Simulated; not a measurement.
# ZrO₂: infrared lines

ZrO₂ in the cubic space group Fm3̄m, a = 5.026 Å. Zone-centre modes computed with LDA by linear response, at the computed lattice constants. Each line is drawn with a width of 8 cm⁻¹, chosen for the plot; the lines are those of transverse modes, and the longitudinal ones of polar modes lie higher.

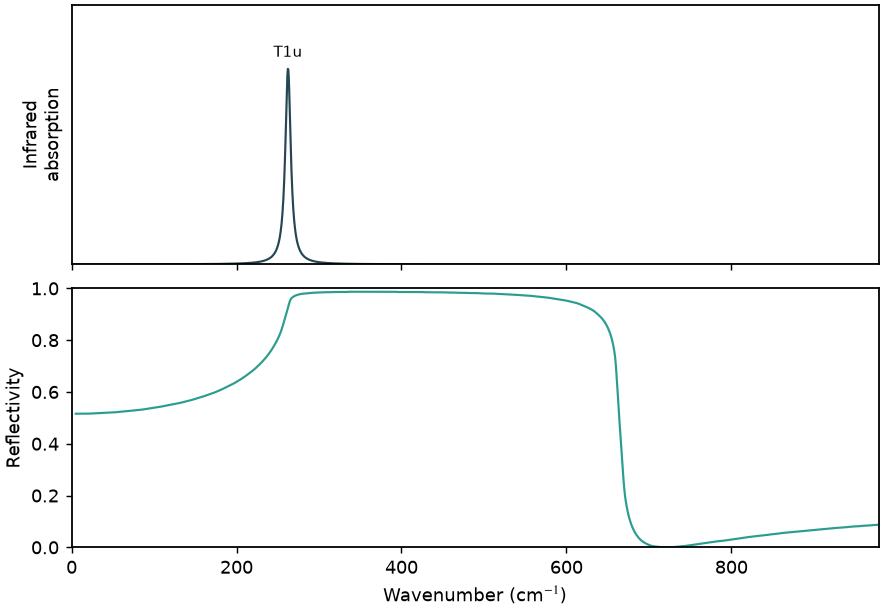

Of the 9 modes at the zone centre three are acoustic. The other 6 lie at two frequencies. Only the T1u mode at 262.4 cm⁻¹ shows in the infrared spectrum. The vibrations raise the dielectric constant from 5.80 (electrons alone) to 37.1. By the Lyddane–Sachs–Teller relation the longitudinal partner of the single infrared mode then lies at 664 cm⁻¹. More than 80 % of the light is reflected from about 250 to 655 cm⁻¹: the reststrahlen band. The reflectivity treats each mode as an oscillator whose damping is assumed to be 2 % of its frequency. Away from the zone centre this structure has imaginary frequencies with LDA, so it isn't stable at this level.

| frequency (cm⁻¹) | modes | symmetry | infrared (strongest = 100) |
| --- | --- | --- | --- |
| 262.4 | 3 | T1u | 100 |
| 580.3 | 3 | T2g | 0 |

Pure ZrO₂ takes this form only at high temperature.

Cost of the run (DFPT phonons, LDA, ZrO2, 3 atoms, k-mesh 8×8×8, cutoff 420 eV): 3.2 s of wall time on 8 threads of Arm Neoverse V2, shared host.
